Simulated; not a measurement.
## InP (F-43m): modes against uniaxial strain along [110]

Wanted: the shifts of the zone-centre modes of InP (F-43m) with strain.

Method: DFT PBE, scalar-relativistic, plane waves, PAW; PAW set soft_1.

The database entry behind the starting cell differs from later determinations by our own check (0.1 to 0.3 % short, probably kX units), so it need not match the best structure at ambient conditions.

### Step 1. Set-up

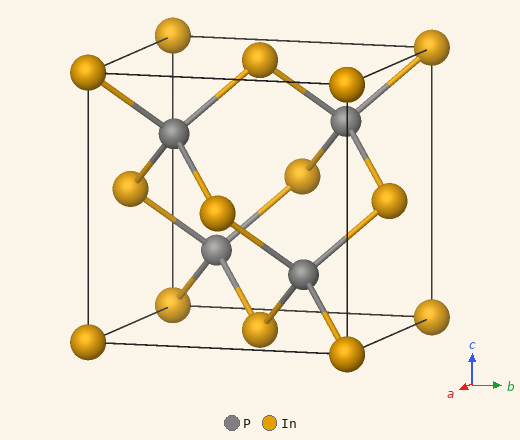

The cell as given, slightly off an axis (phosphorus grey, indium orange). This picture shows the conventional cell, with its axes. Bonds to atoms that aren't drawn are left out. Some periodic images of atoms are drawn too.

Structure file:

```cif
data_structure
_symmetry_space_group_name_H-M 'F-43m'
_symmetry_Int_Tables_number 216
_cell_length_a 5.8610
_cell_length_b 5.8610
_cell_length_c 5.8610
_cell_angle_alpha 90.000
_cell_angle_beta 90.000
_cell_angle_gamma 90.000
_cell_volume 201.33
loop_
_atom_site_label
_atom_site_type_symbol
_atom_site_symmetry_multiplicity
_atom_site_Wyckoff_symbol
_atom_site_fract_x
_atom_site_fract_y
_atom_site_fract_z
_atom_site_occupancy
P1 P 4 c 0.25000 0.25000 0.25000 1
In1 In 4 a 0.00000 0.00000 0.00000 1
```

### Step 2. Relaxation

Harmonic phonons are second derivatives at a point where the forces vanish, and they are wanted at zero stress, so atoms and cell are relaxed first.

The input, input.yaml:

```yaml
crystal:
  lattice:
    - [0.0, 2.9305, 2.9305]
    - [2.9305, 0.0, 2.9305]
    - [2.9305, 2.9305, 0.0]
  atoms:
    - { symbol: P, position: [0.75, 0.75, 0.75] }
    - { symbol: In, position: [0.0, 0.0, 0.0] }
kpoints:
  mp_grid: { grid: [8, 8, 8] }
hamiltonian:
  xc: pbe
  pseudopotentials: { kind: paw, paw: { folder: soft_1 } }
scf:
  occupations: { method: gaussian, width: 0.02 }
output:
  forces: true
  stress: true
  eigenvalues: true
  write_density: true
  write_potential: true
  elf: true
  volumetric_format: npy
relax:
  adjacent_minimum: "off"
  f_tol: 0.005
  max_steps: 80
  cell: { stress_tol: 0.05 }
```

The run is started by

```sh
> dft run input.yaml --threads 4 --pin off --max-ram 10240MiB --backend cpu --events-out ev --progress --plain --runs-dir out
```

Numbers of over 12 decimals in the logs are rounded to 6 here.

Log:

```text
Engine: dft, aarch64-unknown-linux-gnu
Pseudopotentials: kind: paw
Pseudopotential: P, paw, valence charge 5, recommended cutoff 420 eV (normal), soft_1/P.paw
Pseudopotential: In, paw, valence charge 13, recommended cutoff 420 eV (normal), soft_1/In.paw
Functional definition: PBE
  parameter kappa = 0.804
  parameter beta = 0.066725
  exchange = pbe_x(kappa = kappa, mu = beta*pi^2/3)
  correlation = pbe_c(beta = beta)
Crystal: 2 atoms, lattice volume = 50.333 Å³
Basis set: ecut = 420 eV, 941 PW (Γ), exchange–correlation on 60×60×60 points (8 copies of the dense FFT grid, shifted against one another)
Bands: 13, of which v1, the nominal top of the filled ones, is band 9 counted from 1 (8 counted from 0)
Symmetry: 24 space group operations
Space group: F-43m (ITA 216), of the structure as read, at distance tolerance 3.7e-5 Å
k-points: 29 of 512 (time reversal used)
Non-local potential: P, projectors of the file, l = 0: 2, l = 1: 2, l = 2: 1
Non-local potential: In, projectors of the file, l = 0: 2, l = 1: 2, l = 2: 2, l = 3: 1
PAW form: soft (Blöchl's): semilocal exchange-correlation on the pseudo side does not see the compensation charge
PAW one-centre angular grid: P, 110 points (default); XC on 64 Gauss nodes
PAW one-centre angular grid: In, 590 points (default); XC on 64 Gauss nodes
Initial density: superposition of atomic densities (chi_scale 0.1, normalization cell, long waves kept (reshape's long-wave potential 0.00 eV rms))
Initial wavefunctions: pseudopotential atomic-orbital guess
Functional: x = pbe(κ = 0.804, μ = 0.219515), c = pbe(β = 0.066725)
SCF iter   1: F=—  HF=-6354.275951 eV  |F-HF|=—  |Δ(HF+E_count)|=         —  Δρ=3.48e-2  dr2=8.78e-1  ethr=3.10e-3  ⟨swp⟩=6.6  Hψ=2636  notcnv=0
preconditioner: auto → none  [insulator: Δε(μ)=0.994 eV  Ē_g=14.497 eV  σ=0.020 eV  W_gap=1.00  n_scr=14 (ndim 8)  ℏωp=22.2 eV  f_vac=0.000  D(μ)=0.00/eV (n_scr^D=0)  ε∞_Penn≈3.3]
SCF iter   2: F=—  HF=-6354.057166 eV  |F-HF|=—  |Δ(HF+E_count)|=   2.19e-1  Δρ=1.59e-2  dr2=8.99e-2  ethr=3.10e-3  ⟨swp⟩=3.2  Hψ=913  notcnv=0
SCF iter   3: F=—  HF=-6354.048763 eV  |F-HF|=—  |Δ(HF+E_count)|=   8.40e-3  Δρ=6.30e-3  dr2=1.45e-2  ethr=4.99e-4  ⟨swp⟩=2.6  Hψ=659  notcnv=0
SCF iter   4: F=—  HF=-6354.048960 eV  |F-HF|=—  |Δ(HF+E_count)|=   1.97e-4  Δρ=1.05e-3  dr2=3.82e-4  ethr=8.06e-5  ⟨swp⟩=3.7  Hψ=781  notcnv=0
SCF iter   5: F=—  HF=-6354.048873 eV  |F-HF|=—  |Δ(HF+E_count)|=   8.62e-5  Δρ=2.35e-4  dr2=1.28e-5  ethr=2.12e-6  ⟨swp⟩=2.0  Hψ=648  notcnv=0
SCF iter   6: F=—  HF=-6354.048884 eV  |F-HF|=—  |Δ(HF+E_count)|=   1.03e-5  Δρ=2.71e-5  dr2=2.54e-7  ethr=7.13e-8  ⟨swp⟩=3.0  Hψ=653  notcnv=0
SCF iter   7: F=-6354.048884 eV  HF=-6354.048884 eV  |F-HF|=7.77e-10  |Δ(HF+E_count)|=   5.37e-8  Δρ=3.08e-6  dr2=4.52e-9  ethr=5.56e-10  ⟨swp⟩=11.7  Hψ=3063  notcnv=0
SCF 1 converged in 7 iterations: F = -6354.048884 eV  dr2 = 4.52e-9
  greatest PAW one-centre occupation: 0.981 electrons in one spin orbital (limit 2), on the In atom at site 1 (counted from 0), in its partial waves of l = 2
relax step   1: F+E_penalty+E_count = -6354.04888379 eV  Δ(F+E_penalty+E_count) = +0.000e0 eV  max|allowed force component| = 2.405e-16 eV/Å  Δτ_max = 0.0000 Å  P = +3.347 GPa  Ω = 50.333 Å³  (7 SCF iters, dr2 threshold 1.00e-7 eV, accepted)
Crystal: 2 atoms, lattice volume = 53.217 Å³
Basis set: ecut = 420 eV, 1037 PW (Γ), exchange–correlation on 60×60×60 points (8 copies of the dense FFT grid, shifted against one another)
Initial density: handed on by an earlier stage of this run
Initial wavefunctions: those handed on with the density
iter 1 solved again at ethr=3.49e-5 eV; its pass at ethr=3.10e-3 eV (dr2=6.27e-3 eV) is discarded
SCF iter   1: F=—  HF=-6354.075146 eV  |F-HF|=—  |Δ(HF+E_count)|=         —  Δρ=2.43e-3  dr2=6.05e-3  ethr=3.49e-5  ⟨swp⟩=2.0  Hψ=2999  notcnv=0
preconditioner: auto → none  [insulator: Δε(μ)=0.392 eV  Ē_g=14.525 eV  σ=0.020 eV  W_gap=1.00  n_scr=14 (ndim 8)  ℏωp=21.6 eV  f_vac=0.030  D(μ)=0.00/eV (n_scr^D=0)  ε∞_Penn≈3.2]
SCF iter   2: F=—  HF=-6354.073843 eV  |F-HF|=—  |Δ(HF+E_count)|=   1.30e-3  Δρ=9.26e-4  dr2=4.96e-4  ethr=3.36e-5  ⟨swp⟩=2.5  Hψ=630  notcnv=0
SCF iter   3: F=—  HF=-6354.073861 eV  |F-HF|=—  |Δ(HF+E_count)|=   1.79e-5  Δρ=3.89e-4  dr2=8.26e-5  ethr=2.76e-6  ⟨swp⟩=3.0  Hψ=655  notcnv=0
SCF iter   4: F=—  HF=-6354.073908 eV  |F-HF|=—  |Δ(HF+E_count)|=   4.68e-5  Δρ=2.00e-4  dr2=2.21e-5  ethr=4.59e-7  ⟨swp⟩=2.9  Hψ=667  notcnv=0
SCF iter   5: F=—  HF=-6354.073914 eV  |F-HF|=—  |Δ(HF+E_count)|=   6.18e-6  Δρ=4.33e-5  dr2=1.04e-6  ethr=1.23e-7  ⟨swp⟩=3.0  Hψ=665  notcnv=0
SCF iter   6: F=-6354.073915 eV  HF=-6354.073915 eV  |F-HF|=1.12e-8  |Δ(HF+E_count)|=   9.20e-7  Δρ=4.30e-6  dr2=1.35e-8  ethr=1.11e-9  ⟨swp⟩=12.7  Hψ=3288  notcnv=0
SCF 2 converged in 6 iterations: F = -6354.073915 eV  dr2 = 1.35e-8
  Residual-converged pass: ⟨swp⟩=1.0  Hψ=494  notcnv=0  max |occ|·‖R‖ = 7.0e-9 eV (tolerance 1.0e-8 eV)  dr2=1.35e-8  dr2_onsite=5.47e-10  max |Δocc| = 3.5e-51
relax step   2: F+E_penalty+E_count = -6354.07391519 eV  Δ(F+E_penalty+E_count) = -2.503e-2 eV  max|allowed force component| = 3.238e-17 eV/Å  Δτ_max = 0.0000 Å  P = -0.340 GPa  Ω = 53.217 Å³  energy of the carried Pulay correction = -3.133e-4 eV  (6 SCF iters, dr2 threshold 2.00e-7 eV, accepted)
Crystal: 2 atoms, lattice volume = 52.937 Å³
iter 1 solved again at ethr=2.65e-7 eV; its pass at ethr=3.10e-3 eV (dr2=4.77e-5 eV) is discarded
SCF iter   1: F=—  HF=-6354.074282 eV  |F-HF|=—  |Δ(HF+E_count)|=         —  Δρ=2.21e-4  dr2=4.90e-5  ethr=2.65e-7  ⟨swp⟩=2.8  Hψ=2810  notcnv=0
preconditioner: auto → none  [insulator: Δε(μ)=0.440 eV  Ē_g=14.529 eV  σ=0.020 eV  W_gap=1.00  n_scr=14 (ndim 8)  ℏωp=21.7 eV  f_vac=0.019  D(μ)=0.00/eV (n_scr^D=0)  ε∞_Penn≈3.2]
SCF iter   2: F=—  HF=-6354.074269 eV  |F-HF|=—  |Δ(HF+E_count)|=   1.26e-5  Δρ=8.45e-5  dr2=4.01e-6  ethr=2.65e-7  ⟨swp⟩=2.0  Hψ=486  notcnv=0
SCF iter   3: F=—  HF=-6354.074269 eV  |F-HF|=—  |Δ(HF+E_count)|=   4.47e-8  Δρ=3.51e-5  dr2=6.46e-7  ethr=2.23e-8  ⟨swp⟩=3.0  Hψ=645  notcnv=0
SCF iter   4: F=-6354.074270 eV  HF=-6354.074270 eV  |F-HF|=1.02e-8  |Δ(HF+E_count)|=   2.72e-7  Δρ=1.81e-5  dr2=1.74e-7  ethr=1.11e-9  ⟨swp⟩=10.9  Hψ=3003  notcnv=0
SCF 3 converged in 4 iterations: F = -6354.074270 eV  dr2 = 1.74e-7
relax step   3: F+E_penalty+E_count = -6354.07426960 eV  Δ(F+E_penalty+E_count) = -3.544e-4 eV  max|allowed force component| = 7.864e-17 eV/Å  Δτ_max = 0.0000 Å  P = -0.030 GPa  Ω = 52.937 Å³  energy of the carried Pulay correction = -2.837e-4 eV  (4 SCF iters, dr2 threshold 2.00e-7 eV, accepted)
Initial wavefunctions: pseudopotential atomic-orbital guess (no wavefunctions were taken with the density)
iter 1 solved again at ethr=9.75e-7 eV; its pass at ethr=3.10e-3 eV (dr2=1.75e-4 eV) is discarded
SCF iter   1: F=—  HF=-6354.074316 eV  |F-HF|=—  |Δ(HF+E_count)|=         —  Δρ=1.42e-4  dr2=5.97e-7  ethr=9.75e-7  ⟨swp⟩=3.5  Hψ=3805  notcnv=0
eigensolver tolerance schedule: the retry pair's looser diagonalisation over-reported the residual by 293.01 of it (diagonalisation noise at 0.10 of the residual, at the tolerance the schedule requests for it); recorded, not acted on — ethr = c·dr2/N_el stays at c = 1.0e-1
preconditioner: auto → none  [insulator: Δε(μ)=0.438 eV  Ē_g=14.530 eV  σ=0.020 eV  W_gap=1.00  n_scr=14 (ndim 8)  ℏωp=21.7 eV  f_vac=0.020  D(μ)=0.00/eV (n_scr^D=0)  ε∞_Penn≈3.2]
SCF iter   2: F=—  HF=-6354.074504 eV  |F-HF|=—  |Δ(HF+E_count)|=   1.88e-4  Δρ=7.10e-5  dr2=1.47e-7  ethr=3.32e-9  ⟨swp⟩=2.7  Hψ=661  notcnv=0
SCF iter   3: F=—  HF=-6354.074568 eV  |F-HF|=—  |Δ(HF+E_count)|=   6.35e-5  Δρ=9.92e-6  dr2=2.34e-8  ethr=8.14e-10  ⟨swp⟩=2.6  Hψ=575  notcnv=0
SCF iter   4: F=—  HF=-6354.074569 eV  |F-HF|=—  |Δ(HF+E_count)|=   9.07e-7  Δρ=2.40e-6  dr2=6.63e-10  ethr=1.30e-10  ⟨swp⟩=2.0  Hψ=638  notcnv=0
SCF iter   5: F=—  HF=-6354.074569 eV  |F-HF|=—  |Δ(HF+E_count)|=   5.42e-8  Δρ=3.14e-7  dr2=2.01e-11  ethr=3.68e-12  ⟨swp⟩=2.5  Hψ=534  notcnv=0
SCF iter   6: F=-6354.074569 eV  HF=-6354.074569 eV  |F-HF|=2.09e-11  |Δ(HF+E_count)|=  2.24e-10  Δρ=6.17e-8  dr2=8.52e-13  ethr=1.00e-12  ⟨swp⟩=7.0  Hψ=1944  notcnv=0
SCF 4 converged in 6 iterations: F = -6354.074569 eV  dr2 = 8.52e-13
relax step   4: F+E_penalty+E_count = -6354.07456885 eV  Δ(F+E_penalty+E_count) = -2.992e-4 eV  max|allowed force component| = 8.789e-17 eV/Å  Δτ_max = 0.0000 Å  P = -0.029 GPa  Ω = 52.937 Å³  stress off target by 2.94e-2 GPa  SCF on the basis re-selected at this cell (its energy is not comparable with the rows above)  (6 SCF iters)
basis re-selected at this cell: Δ(F+E_penalty+E_count) = -2.992e-4 eV, ΔP = +0.001 GPa vs the last step (what re-selecting the basis moved, of the pressure what is left beyond the Pulay correction that the steps carried, after the strain that the cell walked since its last selection, with what the two solves' SCF thresholds leave and, on support functions, any second-order correction that the steps lacked; it is no m [...]
SCF converged after 6 iterations
Free energy (F): -6354.074569 eV
Harris-Foulkes:  -6354.074569 eV  (|F-HF|=2.09e-11)
Internal energy: -6354.074569 eV  (E = F + TS)
E sigma→0 (E₀):  -6354.074569 eV
Fermi energy:    6.625785 eV
--- Per-component energies (eV) ---
  E_band       = -60.661916
  E_kinetic    = 286.147807
  E_local      = -1361.332276  (includes V_loc(G=0)·N_el)
  E_nonlocal   = 359.524462
  E_hartree    = 545.126978
  E_xc         = -214.821109
  E_vxc        = -149.115775  (∫ρ·V_xc dr)
  E_paw        = -4768.362477  (= ΣΔE_a)
  E_vpaw       = -286.140237  (= ΣTr[D̂ρ^β])
  E_aug_tail   = 0.000141  (compensation charges beyond the density's cutoff)
  E_ewald      = -1200.358094
  E_smearing   = -0.000000  (= −TS)
  E_closure    = -0.000000  (closes the sum)
  Σ components = -6354.074569   (vs F -6354.074569, Δ=0.00e0)
--- Forces (eV/Å), atoms counted from 1 ---
  atom   1  P      0.00000000    -0.00000000    -0.00000000
  atom   2  In    -0.00000000    -0.00000000     0.00000000
  max |Σ_I F_I| component: 9.48e-17 eV/Å
--- Stress (GPa, compression-positive) ---
       -0.029424      -0.000000      -0.000000
       -0.000000      -0.029424       0.000000
       -0.000000       0.000000      -0.029424
  P = ⅓ Tr σ = -0.0294 GPa (-0.294 kbar)
--- Band table (eV; the first three rows and the last of 29) ---
  k-point 0: bands = [... 5 lower, -4.7773, 6.4061, 6.4061, 6.4061, 6.8445, 10.4920, 10.4920, 10.4920]
  k-point 1: bands = [... 5 lower, -4.6129, 4.8554, 6.2356, 6.2356, 7.8624, 10.6054, 10.7516, 10.7516]
  k-point 2: bands = [... 5 lower, -4.1550, 3.0589, 5.8922, 5.8922, 8.0567, 11.1591, 11.1591, 11.5835]
  k-point 28: bands = [... 5 lower, -2.5541, 1.0086, 3.6598, 3.7152, 10.5792, 10.6910, 11.8468, 12.6113]
--- Relaxed structure (3 steps of the walk, 3 accepted, 1 SCFs on fresh bases) ---
  F+E_penalty+E_count = -6354.07456885 eV   max|allowed force component| = 8.789e-17 eV/Å   (the final SCF, on the basis selected at the relaxed cell)
  cell:  # Å, volume = 52.9369 Å³
    - [0, 2.980182, 2.980182]
    - [2.980182, 0, 2.980182]
    - [2.980182, 2.980182, 0]
  atoms:
    - { symbol: P, position: [0.750000, 0.750000, 0.750000] }
    - { symbol: In, position: [0, 0, 0] }
```

It took 5 s on 4 threads of Arm Neoverse N1, shared host; peak memory 0.34 GiB; 17 s of CPU time.

Step by step:

```
step  energy less that of the first step (eV)  largest force component (eV/Å)  pressure (GPa)  volume (Å³)
   1                                   0.0000                          0.0000            3.35        50.33
   2                                  -0.0250                          0.0000           -0.34        53.22
   3                                  -0.0254                          0.0000           -0.03        52.94
  4*                                  -0.0257                          0.0000           -0.03        52.94
```

Relaxation steps marked * repeat the geometry before them on a plane-wave basis chosen anew for their cell, so energy and pressure can jump there.

Forces are held to the 24 operations that the run works with; a distortion that breaks them can't arise in this run.

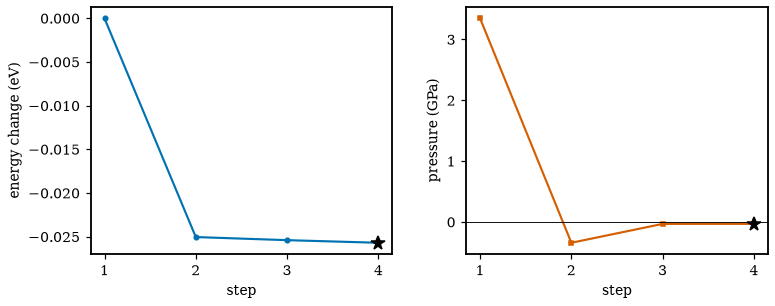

Energy and pressure along the relaxation. Stars mark steps on a basis chosen anew.

```
conventional cell, symmetrised  before  after  change
                         a (Å)   5.861  5.960  +1.7 %
                         b (Å)   5.861  5.960  +1.7 %
                         c (Å)   5.861  5.960  +1.7 %
              volume (Å³/atom)   25.17  26.47  +5.2 %
```

The relaxed structure:

```xyz
2
Lattice="0.0000 2.9802 2.9802 2.9802 0.0000 2.9802 2.9802 2.9802 0.0000" Properties=species:S:1:pos:R:3 pbc="T T T"
P     4.4703    4.4703    4.4703
In    0.0000    0.0000    0.0000
```

This step gave:

- pressure: -0.02942 GPa
- gap on the k-mesh: 0.4384 eV
- volume per atom: 26.47 Å³

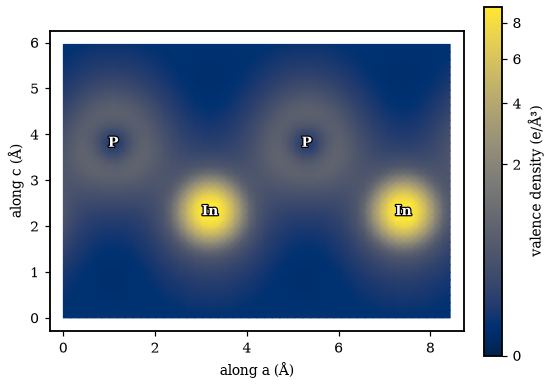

Valence density in the ac plane of a cell with a along [110], b along [-110] and c along [001] of the cube at fractional y = 0.000, with atoms of P and In within 0.2 Å of it. It is the smooth field of the valence electrons, not physical close to the nuclei. The map starts off the cell's origin, so that atoms lie inside it. The colour scale is stretched toward low values.

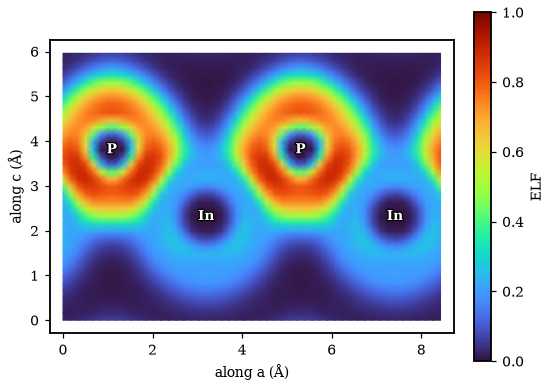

ELF in the ac plane of a cell with a along [110], b along [-110] and c along [001] of the cube at fractional y = 0.000, with atoms of P and In within 0.2 Å of it. It is the smooth field of the valence electrons, not physical close to the nuclei. The map starts off the cell's origin, so that atoms lie inside it.

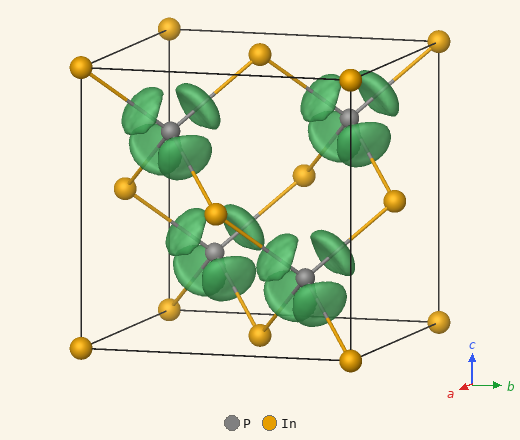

Surface of ELF = 0.82. Bonds to atoms that aren't drawn are left out.

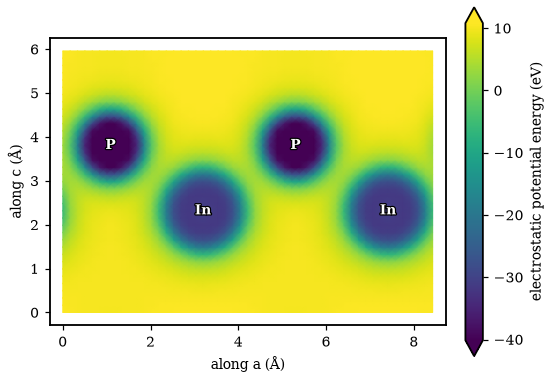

Electrostatic potential energy in the ac plane of a cell with a along [110], b along [-110] and c along [001] of the cube at fractional y = 0.000, with atoms of P and In within 0.2 Å of it. With pseudopotentials it is smooth inside the atoms' cores, unlike the true potential. The map starts off the cell's origin, so that atoms lie inside it.

In this step the volume went from 25.17 to 26.47 Å³/atom.

### Step 3. Bringing the structure to rest

The relaxation is repeated from its end, on the mesh and smearing that suit the cell and gap now reached.

input.yaml, the sections that differ from step 2:

```yaml
crystal:
  lattice:
    - [0.0, 2.980182039, 2.980182039]
    - [2.980182039, 0.0, 2.980182039]
    - [2.980182039, 2.980182039, 0.0]
  atoms:
    - { symbol: P, position: [0.75, 0.75, 0.75] }
    - { symbol: In, position: [0.0, 0.0, 0.0] }
kpoints:
  mp_grid: { grid: [10, 10, 10] }
# hamiltonian, scf, output, relax: as in step 2
```

Log:

```text
[...]
Crystal: 2 atoms, lattice volume = 52.937 Å³
Basis set: ecut = 420 eV, 1037 PW (Γ), exchange–correlation on 60×60×60 points (8 copies of the dense FFT grid, shifted against one another)
Bands: 13, of which v1, the nominal top of the filled ones, is band 9 counted from 1 (8 counted from 0)
Symmetry: 24 space group operations
[...]
k-points: 47 of 1000 (time reversal used)
[...]
k-point 46: bands = [... 5 lower, -2.5617, 0.9935, 3.7105, 3.7582, 10.1940, 10.2894, 12.4180, 12.9361]
--- Relaxed structure (1 steps of the walk, 1 accepted, 1 SCFs on fresh bases) ---
[...]
cell:  # Å, volume = 52.9369 Å³
    - [0.0, 2.980182039, 2.980182039]
    - [2.980182039, 0.0, 2.980182039]
    - [2.980182039, 2.980182039, 0.0]
  atoms:
    - { symbol: P, position: [0.750000, 0.750000, 0.750000] }
    - { symbol: In, position: [0.0, 0.0, 0.0] }
[key lines of the parts left out:]
SCF converged after 5 iterations
Free energy (F): -6354.076372 eV
Fermi energy:    6.624723 eV
P = ⅓ Tr σ = -0.0206 GPa (-0.206 kbar)
```

It took 4.2 s on 4 threads; peak memory 0.36 GiB.

Little changed from the start: no atom moved by 0.005 Å and no cell edge by 0.1 %.

This step gave:

| Quantity | Value |
| --- | --- |
| pressure | -0.02058 GPa |
| gap on the k-mesh | 0.4389 eV |

In this step the volume went from 26.47 to 26.47 Å³/atom.

### Step 4. Tight relaxation

A first tight relaxation and response on 12×12×12 k points, not shown, drew a warning on the mesh, so the tight relaxation is repeated on 20×20×20 points.

The input, input.yaml:

```yaml
crystal:
  lattice:
    - [0.0, 2.9798598458, 2.9798598458]
    - [2.9798598458, 0.0, 2.9798598458]
    - [2.9798598458, 2.9798598458, 0.0]
  atoms:
    - { symbol: P, position: [0.75, 0.75, 0.75] }
    - { symbol: In, position: [0.0, 0.0, 0.0] }
kpoints:
  mp_grid: { grid: [20, 20, 20] }
hamiltonian:
  xc: pbe
  pseudopotentials: { kind: paw, paw: { folder: soft_1 } }
scf:
  occupations: { method: fixed }
output:
  forces: true
  stress: true
  eigenvalues: true
relax:
  adjacent_minimum: "off"
  f_tol: 0.001
  max_steps: 60
  cell: { stress_tol: 0.01 }
```

Log:

```text
[...]
Crystal: 2 atoms, lattice volume = 52.920 Å³
Basis set: ecut = 420 eV, 1037 PW (Γ), exchange–correlation on 60×60×60 points (8 copies of the dense FFT grid, shifted against one another)
Bands: 13, of which v1, the nominal top of the filled ones, is band 9 counted from 1 (8 counted from 0)
Symmetry: 24 space group operations
[...]
k-points: 256 of 8000 (time reversal used)
[...]
k-point 255: bands = [... 5 lower, -2.5529, 1.0107, 3.6611, 3.7166, 10.5832, 10.6938, 11.8510, 12.6142]
--- Relaxed structure (1 steps of the walk, 1 accepted, 1 SCFs on fresh bases) ---
[...]
cell:  # Å, volume = 52.9197 Å³
    - [0.0, 2.9798598458, 2.9798598458]
    - [2.9798598458, 0.0, 2.9798598458]
    - [2.9798598458, 2.9798598458, 0.0]
  atoms:
    - { symbol: P, position: [0.75, 0.75, 0.75] }
    - { symbol: In, position: [0.0, 0.0, 0.0] }
[key lines of the parts left out:]
SCF converged after 5 iterations
Free energy (F): -6354.076963 eV
Fermi energy:    6.408156 eV
P = ⅓ Tr σ = 0.0068 GPa (0.068 kbar)
```

It took 18 s on 4 threads; peak memory 0.52 GiB; 68 s of CPU time.

Little changed from the start: no atom moved by 0.005 Å and no cell edge by 0.1 %.

This step gave:

* pressure: 0.006788 GPa
* gap on the k-mesh: 0.4409 eV
* volume per atom: 26.46 Å³

The forces vanish by symmetry and the pressure is 0.007 GPa, within the tolerances set. The cell now holds 26.46 Å³/atom.

(Part 1 of 3 ends here.)

[Logs are printed without paths, hosts, clocks, repeated set-up lines and the standing remarks that a program may print on its own settings, such as how far it seeks lower states.]

[Hosts, paths, dates, database ids (printed as entryN), source tags and the programs' standing remarks are cut or masked in the printed files.]
